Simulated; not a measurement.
**BN: band edges against volume**

How do the gap and the masses of BN follow its volume? The cell was relaxed beforehand at this level; its volume lies 1.6 % over that of the starting entry.

Main program and level: unnamed code; DFT r2SCAN, scalar-relativistic, plane waves, PAW; PAW set soft_1.

**1. The structure**

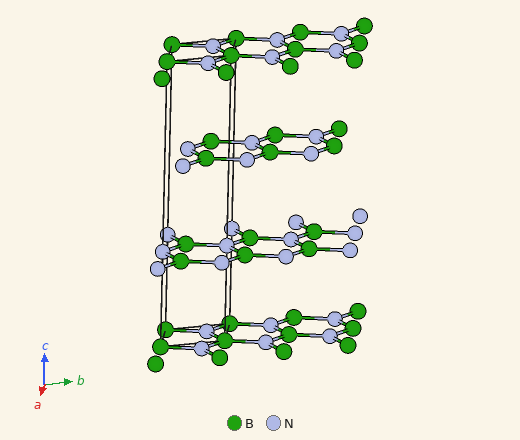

The cell as given, slightly off an axis (boron green, nitrogen light blue). 2×3×1 cells are drawn. This picture shows the conventional cell, with its axes. Bonds to atoms that aren't drawn are left out. Some periodic images of atoms are drawn too.

As a file:

```
B N
1.0
     1.24992    0.72164    3.43211
    -1.24992    0.72164    3.43211
     0.00000   -1.44328    3.43211
B N
1 1
Cartesian
  0.0000 0.0000 0.0039
  0.0000 0.0000 6.8696
```

**2. Tight relaxation**

The runs that follow take small differences, which need a base closer to rest than an ordinary relaxation gives.

Contents of input.yaml:

```yaml
crystal:
  lattice:
    - [1.2499177033, 0.7216401529, 3.4321115524]
    - [-1.2499177033, 0.7216401529, 3.4321115524]
    - [0.0, -1.4432808145, 3.4321114454]
  atoms:
    - { symbol: B, position: [0.0003790228, 0.0003790228, 0.0003790228] }
    - { symbol: "N", position: [0.6671879772, 0.6671879772, 0.6671879772] }
kpoints:
  mp_grid: { grid: [9, 9, 9] }
hamiltonian:
  xc: r2scan
  pseudopotentials: { kind: paw, paw: { folder: soft_1 } }
scf:
  occupations: { method: fixed }
output:
  forces: true
  stress: true
  eigenvalues: true
basis:
  ecutwfc: 600.0
relax:
  adjacent_minimum: "off"
  f_tol: 0.001
  max_steps: 60
  cell: { stress_tol: 0.01 }
```

Launch:

```console
$ dft run input.yaml --threads 4 --pin off --max-ram 9216MiB --backend cpu --events-out ev --progress --plain --runs-dir out
```

Numbers of over 12 decimals in the logs are rounded to 6 here.

Output:

```text
[...]
F+E_penalty+E_count = -544.13268948 eV   max|allowed force component| = 6.405e-6 eV/Å   (the final SCF, on the basis selected at the relaxed cell)
  cell:  # Å, volume = 18.5744 Å³
    - [1.249918, 0.721640, 3.432112]
    - [-1.249918, 0.721640, 3.432112]
    - [0.0, -1.443281, 3.432111]
  atoms:
    - { symbol: B, position: [0.000379023, 0.000379023, 0.000379023] }
    - { symbol: N, position: [0.667188, 0.667188, 0.6671879772] }
[key lines of the parts left out:]
SCF converged after 4 iterations
Free energy (F): -544.132689 eV
Fermi energy:    4.134908 eV
P = ⅓ Tr σ = -0.0046 GPa (-0.046 kbar)
```

The job ended after 3.3 s (4 threads of Arm Neoverse V1, shared host; peak memory 0.42 GiB; 12 s of CPU time).

Little changed from the start: no atom moved by 0.005 Å and no cell edge by 0.1 %.

Numbers from this step:

```
free energy                         : -544.1327 eV
pressure                            : -0.004648 GPa
energy per atom                     : -272.0663 eV
volume per atom                     : 9.287 Å³/atom
VBM k                               : 0, 0.3333, -0.3333
CBM k                               : 0, 0.4444, -0.4444
gap on the ground-state mesh        : 4.945 eV
direct gap on the ground-state mesh : 5.336 eV
```

**3. Cell, V/V0 = 1**

Only what the input leaves free is relaxed, among it some of the cell's degrees of freedom.

The unstrained member of the series.

input.yaml, as its differences from that of step 2:

```diff
@@ -14,3 +14,3 @@
 scf:
-  occupations: { method: fixed }
+  occupations: { method: gaussian, width: 0.02 }
 output:
@@ -25,2 +25,2 @@
   max_steps: 60
-  cell: { stress_tol: 0.01 }
+  cell: { stress_tol: 0.02, fix: [volume] }
```

Output:

```text
[...]
Crystal: 2 atoms, lattice volume = 18.574 Å³
Basis set: ecut = 600 eV, 613 PW (Γ), FFT grids on a1−a3, a2−a3, a3, exchange–correlation on 80×80×120 points (64 copies of the dense FFT grid, shifted against one another)
Bands: 8, of which v1, the nominal top of the filled ones, is band 4 counted from 1 (3 counted from 0)
Symmetry: 6 space group operations
[...]
--- Band table (eV; the first three rows and the last of 85) ---
[...]
--- Relaxed structure (1 steps of the walk, 1 accepted, 1 SCFs on fresh bases) ---
[...]
cell:  # Å, volume = 18.5744 Å³
    - [1.249918, 0.721640, 3.432112]
    - [-1.249918, 0.721640, 3.432112]
    - [0.0, -1.443281, 3.432111]
  atoms:
    - { symbol: B, position: [0.000379023, 0.000379023, 0.000379023] }
    - { symbol: N, position: [0.667188, 0.667188, 0.6671879772] }
[key lines of the parts left out:]
SCF converged after 4 iterations
Free energy (F): -544.132689 eV
Fermi energy:    6.607438 eV
P = ⅓ Tr σ = -0.0046 GPa (-0.046 kbar)
```

Run time: 3.5 s. Hardware: 4 threads; peak memory 0.43 GiB; 13 s of CPU time.

Little changed from the start: no atom moved by 0.005 Å and no cell edge by 0.1 %.

The pressure is 0.00 GPa.

**4. Band edges, V/V0 = 1**

Central differences along 13 directions give the curvature at each extremum. Two step lengths are used, which the caption names.

input.yaml, the sections that differ from step 3:

```yaml
scf:
  occupations: { method: gaussian, width: 0.01 }
  n_extra_bands: 8
output:
  eigenvalues: true
  eigenstates:
    kpoints:
      - [0.0, -0.5, -0.5]
      - [0.001591445, -0.501591445, -0.5]
      - [0.000918821, -0.499081179, -0.501837642]
      - [0.0043699, -0.4956301, -0.4956301]
      - [0.001775026, -0.500475617, -0.501299409]
      - [0.000475617, -0.501775026, -0.498700591]
      - [0.004215307, -0.498035335, -0.496910014]
      - [-0.001964665, -0.504215307, -0.503089986]
      [... 151 more points cut here ...]
checkpoint:
  read: start.run
  write: ck
  compress: false
  write_wavefunctions: false
  write_every: 100000
# crystal, kpoints, hamiltonian, basis: as in step 3
# relax: removed
```

Output:

```text
[...]
Crystal: 2 atoms, lattice volume = 18.574 Å³
Basis set: ecut = 600 eV, 613 PW (Γ), FFT grids on a1−a3, a2−a3, a3, exchange–correlation on 80×80×120 points (64 copies of the dense FFT grid, shifted against one another)
Bands: 12, of which v1, the nominal top of the filled ones, is band 4 counted from 1 (3 counted from 0)
Symmetry: 6 space group operations
[...]
k-points: 85 of 729 (time reversal used)
[...]
Fermi energy:    6.607438 eV
[...]
--- Band table (eV; the first three rows and the last of 85) ---
  k-point 0: bands = [-14.6440, -0.2797, 2.8256, 2.8256, 9.5514, 16.6549, 16.6549, 18.4840, ... 4 higher]
  k-point 1: bands = [-14.3905, 0.0028, 1.8017, 2.3692, 10.0524, 16.5375, 17.5797, 17.7423, ... 4 higher]
  k-point 2: bands = [-13.6589, -0.5192, 0.8319, 1.3951, 11.3070, 15.3593, 16.3419, 20.5368, ... 4 higher]
  k-point 84: bands = [-14.1783, -1.7663, 1.8032, 2.3512, 14.6305, 16.2751, 17.6777, 17.9368, ... 4 higher]
[key lines of the parts left out:]
SCF converged after 2 iterations
Free energy (F): -544.132689 eV
```

It took 2.8 s on 4 threads; peak memory 0.39 GiB.

Principal masses from central differences at 0.008 and 0.03 1/Å; none where several bands meet, where no mass tensor could be fitted or where the gap at the point is too small for a parabola. Band extrema:

```
      band           point  k1      k2       k3  valleys in the zone  degeneracy  E - E_VBM (eV)  direct gap there (eV)  m1 (m_e)  m2 (m_e)  m3 (m_e)  DOS mass of one valley (m_e)  conductivity mass (m_e)  non-parabolicity (1/eV)
conduction               F   0    -0.5     -0.5                    3           1           4.789                  6.006      0.23      0.98      2.55                         0.832                    0.522                        -
conduction               Γ   0       0        0                    1           1           5.367                  6.726     0.282      0.83      0.83                         0.579                    0.504                        -
   valence  (0,0.31,-0.31)   0  0.3145  -0.3145                    6           1               0                  5.393     0.633     0.635      31.6                          2.33                    0.941                        -
```

The gap is 4.789 eV.

**5. Cell, V/V0 = 0.98**

The volume is imposed; shape and ions relax where symmetry leaves them free.

The cell differs from the one that the last finished run ended in (a 3.723 → 3.698 Å, b 3.723 → 3.698 Å, c 3.723 → 3.698 Å).

input.yaml, the sections that differ from step 4:

```yaml
crystal:
  lattice:
    - [1.2415287411, 0.7167967844, 3.4090765526]
    - [-1.2415287411, 0.7167967844, 3.4090765526]
    - [0.0, -1.4335940742, 3.4090764464]
  atoms:
    - { symbol: B, position: [0.0003790228, 0.0003790228, 0.0003790228] }
    - { symbol: "N", position: [0.6671879772, 0.6671879772, 0.6671879772] }
scf:
  occupations: { method: gaussian, width: 0.02 }
output:
  forces: true
  stress: true
  eigenvalues: true
relax:
  adjacent_minimum: "off"
  f_tol: 0.001
  max_steps: 60
  cell: { stress_tol: 0.02, fix: [volume] }
# kpoints, hamiltonian, basis: as in step 4
# checkpoint: removed
```

Output:

```text
[...]
Crystal: 2 atoms, lattice volume = 18.203 Å³
Basis set: ecut = 600 eV, 607 PW (Γ), FFT grids on a1−a3, a2−a3, a3, exchange–correlation on 80×80×120 points (64 copies of the dense FFT grid, shifted against one another)
Bands: 8, of which v1, the nominal top of the filled ones, is band 4 counted from 1 (3 counted from 0)
Symmetry: 6 space group operations
[...]
--- Band table (eV; the first three rows and the last of 85) ---
[...]
--- Relaxed structure (4 steps of the walk, 4 accepted, 1 SCFs on fresh bases) ---
[...]
cell:  # Å, volume = 18.2029 Å³
    - [1.249360, 0.721318, 3.366470]
    - [-1.249360, 0.721318, 3.366470]
    - [-6.65151022203874e-19, -1.442637, 3.366470]
  atoms:
    - { symbol: B, position: [0.000359857, 0.000359857, 0.000359857] }
    - { symbol: N, position: [0.667207, 0.667207, 0.667207] }
[key lines of the parts left out:]
SCF converged after 5 iterations
Free energy (F): -544.132179 eV
Fermi energy:    6.794734 eV
P = ⅓ Tr σ = 0.4696 GPa (4.696 kbar)
```

Elapsed: 7.3 s, on 4 threads; peak memory 0.43 GiB.

Step by step:

```csv
step,energy less that of the first step (eV),largest force component (eV/Å),pressure (GPa),volume (Å³)
1,0.0000,0.0009,5.06,18.20
2,-0.0045,0.0036,2.15,18.20
3,-0.0052,0.0013,0.48,18.20
4,-0.0052,0.0004,0.47,18.20
5*,-0.0053,0.0004,0.47,18.20
```

Relaxation steps marked * repeat the geometry before them on a plane-wave basis chosen anew for their cell, so energy and pressure can jump there.

Forces are held to the 6 operations that the run works with; a distortion that breaks them can't arise in this run.

| conventional cell, symmetrised | before | after | change |
| --- | --- | --- | --- |
| a (Å) | 2.483 | 2.499 | +0.6 % |
| b (Å) | 2.483 | 2.499 | +0.6 % |
| c (Å) | 10.227 | 10.099 | -1.2 % |
| volume (Å³/atom) | 9.10 | 9.10 | -0.0 % |

The relaxed structure:

```
B N
1.0
     1.24936    0.72132    3.36647
    -1.24936    0.72132    3.36647
     0.00000   -1.44264    3.36647
B N
1 1
Direct
  0.00036 0.00036 0.00036
  0.66721 0.66721 0.66721
```

The pressure is 0.47 GPa.

**6. Band edges, V/V0 = 0.98**

Contents of input.yaml:

```yaml
crystal:
  lattice:
    - [1.249360462, 0.7213184328, 3.3664703482]
    - [-1.249360462, 0.7213184328, 3.3664703482]
    - [0.0, -1.4426373645, 3.3664702413]
  atoms:
    - { symbol: B, position: [0.0003598574, 0.0003598574, 0.0003598574] }
    - { symbol: "N", position: [0.6672071426, 0.6672071426, 0.6672071426] }
kpoints:
  mp_grid: { grid: [9, 9, 9] }
hamiltonian:
  xc: r2scan
  pseudopotentials: { kind: paw, paw: { folder: soft_1 } }
scf:
  occupations: { method: gaussian, width: 0.01 }
  n_extra_bands: 8
output:
  eigenvalues: true
  eigenstates:
    kpoints:
      - [0.0, 0.5, 0.5]
      - [0.001590735, 0.498409265, 0.5]
      - [0.000918411, 0.500918411, 0.498163177]
      - [0.004286323, 0.504286323, 0.504286323]
      - [0.001774234, 0.499524595, 0.49870117]
      - [0.000475405, 0.498225766, 0.50129883]
      - [0.004155708, 0.501906069, 0.503030888]
      - [-0.001906069, 0.495844292, 0.496969112]
      [... 151 more points cut here ...]
basis:
  ecutwfc: 600.0
checkpoint:
  read: start.run
  write: ck
  compress: false
  write_wavefunctions: false
  write_every: 100000
```

Output:

```text
[...]
Crystal: 2 atoms, lattice volume = 18.203 Å³
Basis set: ecut = 600 eV, 595 PW (Γ), FFT grids on a1−a3, a2−a3, a3, exchange–correlation on 80×80×120 points (64 copies of the dense FFT grid, shifted against one another)
Bands: 12, of which v1, the nominal top of the filled ones, is band 4 counted from 1 (3 counted from 0)
Symmetry: 6 space group operations
[...]
k-points: 85 of 729 (time reversal used)
[...]
Fermi energy:    6.794734 eV
[...]
--- Band table (eV; the first three rows and the last of 85) ---
  k-point 0: bands = [-14.4616, 0.0249, 3.0384, 3.0384, 9.8854, 16.8792, 16.8792, 18.7505, ... 4 higher]
  k-point 1: bands = [-14.2070, 0.3022, 2.0130, 2.5819, 10.3914, 16.7653, 17.8357, 17.9676, ... 4 higher]
  k-point 2: bands = [-13.4720, -0.3129, 1.1179, 1.6075, 11.6448, 15.6000, 16.5950, 20.7654, ... 4 higher]
  k-point 84: bands = [-13.9600, -1.6412, 2.0118, 2.5600, 15.0595, 16.5055, 17.8924, 18.2928, ... 4 higher]
[key lines of the parts left out:]
SCF converged after 2 iterations
Free energy (F): -544.132179 eV
```

Wall time 2.7 s (4 threads); peak memory 0.39 GiB; 10 s of CPU time.

Principal masses from central differences at 0.008 and 0.03 1/Å; none where several bands meet, where no mass tensor could be fitted or where the gap at the point is too small for a parabola. Band extrema:

```
      band           point  k1       k2      k3  valleys in the zone  degeneracy  E - E_VBM (eV)  direct gap there (eV)  m1 (m_e)  m2 (m_e)  m3 (m_e)  DOS mass of one valley (m_e)  conductivity mass (m_e)  non-parabolicity (1/eV)
conduction               F   0      0.5     0.5                    3           1           4.744                  5.999     0.227      0.94      2.47                         0.808                    0.511                        -
conduction               Γ   0        0       0                    1           1           5.487                  6.847     0.278     0.827     0.827                         0.575                    0.499                        -
   valence  (0,-0.31,0.31)   0  -0.3122  0.3122                    6           1               0                  5.409     0.631     0.631      20.7                          2.02                    0.932                        -
```

The gap is 4.744 eV, -46 meV against the first member of the series.

**7. Cell, V/V0 = 1.02**

The cell differs from the one that the last finished run ended in (a 3.663 → 3.748 Å, b 3.663 → 3.748 Å, c 3.663 → 3.748 Å, α 39.9 → 39.2°, β 39.9 → 39.2°, γ 39.9 → 39.2°).

input.yaml, the sections that differ from step 6:

```yaml
crystal:
  lattice:
    - [1.2581955452, 0.726419366, 3.4548414304]
    - [-1.2581955452, 0.726419366, 3.4548414304]
    - [0.0, -1.4528392442, 3.4548413227]
  atoms:
    - { symbol: B, position: [0.0003790228, 0.0003790228, 0.0003790228] }
    - { symbol: "N", position: [0.6671879772, 0.6671879772, 0.6671879772] }
scf:
  occupations: { method: gaussian, width: 0.02 }
output:
  forces: true
  stress: true
  eigenvalues: true
relax:
  adjacent_minimum: "off"
  f_tol: 0.001
  max_steps: 60
  cell: { stress_tol: 0.02, fix: [volume] }
# kpoints, hamiltonian, basis: as in step 6
# checkpoint: removed
```

Output:

```text
[...]
Crystal: 2 atoms, lattice volume = 18.946 Å³
Basis set: ecut = 600 eV, 619 PW (Γ), FFT grids on a1−a3, a2−a3, a3, exchange–correlation on 96×96×120 points (64 copies of the dense FFT grid, shifted against one another)
Bands: 8, of which v1, the nominal top of the filled ones, is band 4 counted from 1 (3 counted from 0)
Symmetry: 6 space group operations
[...]
--- Band table (eV; the first three rows and the last of 85) ---
[...]
--- Relaxed structure (4 steps of the walk, 4 accepted, 1 SCFs on fresh bases) ---
[...]
cell:  # Å, volume = 18.9459 Å³
    - [1.250341, 0.721884, 3.498384]
    - [-1.250341, 0.721884, 3.498384]
    - [0, -1.443770, 3.498384]
  atoms:
    - { symbol: B, position: [0.000392508, 0.000392508, 0.000392508] }
    - { symbol: N, position: [0.667174, 0.667174, 0.667174] }
[key lines of the parts left out:]
SCF converged after 5 iterations
Free energy (F): -544.132269 eV
Fermi energy:    6.427477 eV
P = ⅓ Tr σ = -0.3546 GPa (-3.546 kbar)
```

The job ended after 7.8 s (4 threads; peak memory 0.45 GiB).

Relaxation path:

```csv
step,energy less that of the first step (eV),largest force component (eV/Å),pressure (GPa),volume (Å³)
1,0.0000,0.0009,-4.62,18.95
2,-0.0043,0.0031,-1.99,18.95
3,-0.0050,0.0021,-0.36,18.95
4,-0.0050,0.0008,-0.35,18.95
5*,-0.0050,0.0008,-0.35,18.95
```

Relaxation steps marked * repeat the geometry before them on a plane-wave basis chosen anew for their cell, so energy and pressure can jump there.

Forces are held to the 6 operations that the run works with; a distortion that breaks them can't arise in this run.

| conventional cell, symmetrised | before | after | change |
| --- | --- | --- | --- |
| a (Å) | 2.516 | 2.501 | -0.6 % |
| b (Å) | 2.516 | 2.501 | -0.6 % |
| c (Å) | 10.365 | 10.495 | +1.3 % |
| volume (Å³/atom) | 9.47 | 9.47 | -0.0 % |

Final coordinates:

```
B N
1.0
     1.25034    0.72188    3.49838
    -1.25034    0.72188    3.49838
     0.00000   -1.44377    3.49838
B N
1 1
Direct
  0.00039 0.00039 0.00039
  0.66717 0.66717 0.66717
```

The pressure is -0.35 GPa.

**8. Band edges, V/V0 = 1.02**

Contents of input.yaml:

```yaml
crystal:
  lattice:
    - [1.2503409202, 0.721884494, 3.4983843051]
    - [-1.2503409202, 0.721884494, 3.4983843051]
    - [0.0, -1.4437695066, 3.4983841981]
  atoms:
    - { symbol: B, position: [0.0003925076, 0.0003925076, 0.0003925076] }
    - { symbol: "N", position: [0.6671744924, 0.6671744924, 0.6671744924] }
kpoints:
  mp_grid: { grid: [9, 9, 9] }
hamiltonian:
  xc: r2scan
  pseudopotentials: { kind: paw, paw: { folder: soft_1 } }
scf:
  occupations: { method: gaussian, width: 0.01 }
  n_extra_bands: 8
output:
  eigenvalues: true
  eigenstates:
    kpoints:
      - [0.0, 0.5, 0.5]
      - [0.001591984, 0.498408016, 0.5]
      - [0.000919132, 0.500919132, 0.498161736]
      - [0.004454281, 0.504454281, 0.504454281]
      - [0.001775627, 0.499524222, 0.498700151]
      - [0.000475778, 0.498224373, 0.501299849]
      - [0.004275355, 0.50202395, 0.503149652]
      - [-0.00202395, 0.495724645, 0.496850348]
      [... 151 more points cut here ...]
basis:
  ecutwfc: 600.0
checkpoint:
  read: start.run
  write: ck
  compress: false
  write_wavefunctions: false
  write_every: 100000
```

Output:

```text
[...]
Crystal: 2 atoms, lattice volume = 18.946 Å³
Basis set: ecut = 600 eV, 625 PW (Γ), FFT grids on a1−a3, a2−a3, a3, exchange–correlation on 80×80×128 points (64 copies of the dense FFT grid, shifted against one another)
Bands: 12, of which v1, the nominal top of the filled ones, is band 4 counted from 1 (3 counted from 0)
Symmetry: 6 space group operations
[...]
k-points: 85 of 729 (time reversal used)
[...]
Fermi energy:    6.427476 eV
[...]
--- Band table (eV; the first three rows and the last of 85) ---
  k-point 0: bands = [-14.8227, -0.5692, 2.6217, 2.6217, 9.2371, 16.4418, 16.4418, 18.2261, ... 4 higher]
  k-point 1: bands = [-14.5702, -0.2819, 1.5991, 2.1653, 9.7333, 16.3207, 17.3330, 17.5284, ... 4 higher]
  k-point 2: bands = [-13.8414, -0.7177, 0.5596, 1.1913, 10.9883, 15.1281, 16.1027, 20.3205, ... 4 higher]
  k-point 84: bands = [-14.3882, -1.8900, 1.6026, 2.1505, 14.2096, 16.0509, 17.4731, 17.5868, ... 4 higher]
[key lines of the parts left out:]
SCF converged after 2 iterations
Free energy (F): -544.132269 eV
```

It took 2.8 s on 4 threads; peak memory 0.39 GiB.

Principal masses from central differences at 0.008 and 0.03 1/Å; none where several bands meet, where no mass tensor could be fitted or where the gap at the point is too small for a parabola. Band extrema:

```csv
band,point,k1,k2,k3,valleys in the zone,degeneracy,E - E_VBM (eV),direct gap there (eV),m1 (m_e),m2 (m_e),m3 (m_e),DOS mass of one valley (m_e),conductivity mass (m_e),non-parabolicity (1/eV)
conduction,F,0,0.5,0.5,3,1,4.833,6.015,0.233,1.02,2.64,0.858,0.532,-
conduction,Γ,0,0,0,1,1,5.258,6.615,0.291,0.836,0.836,0.588,0.515,-
valence,"(0,-0.32,0.32)",0,-0.3163,0.3163,6,1,0,5.383,0.635,0.636,37.9,2.48,0.945,-
```

The gap is 4.833 eV, +44 meV against the first member of the series.

(Continued in part 2 of 3.)

[Launcher and loader lines and one remark on files are left out of these logs.]

[Logs are printed without paths, hosts, clocks, repeated set-up lines and the standing remarks that a program may print on its own settings, such as how far it seeks lower states.]

[Hosts, paths, dates, database ids (printed as entryN), source tags and the programs' standing remarks are cut or masked in the printed files.]
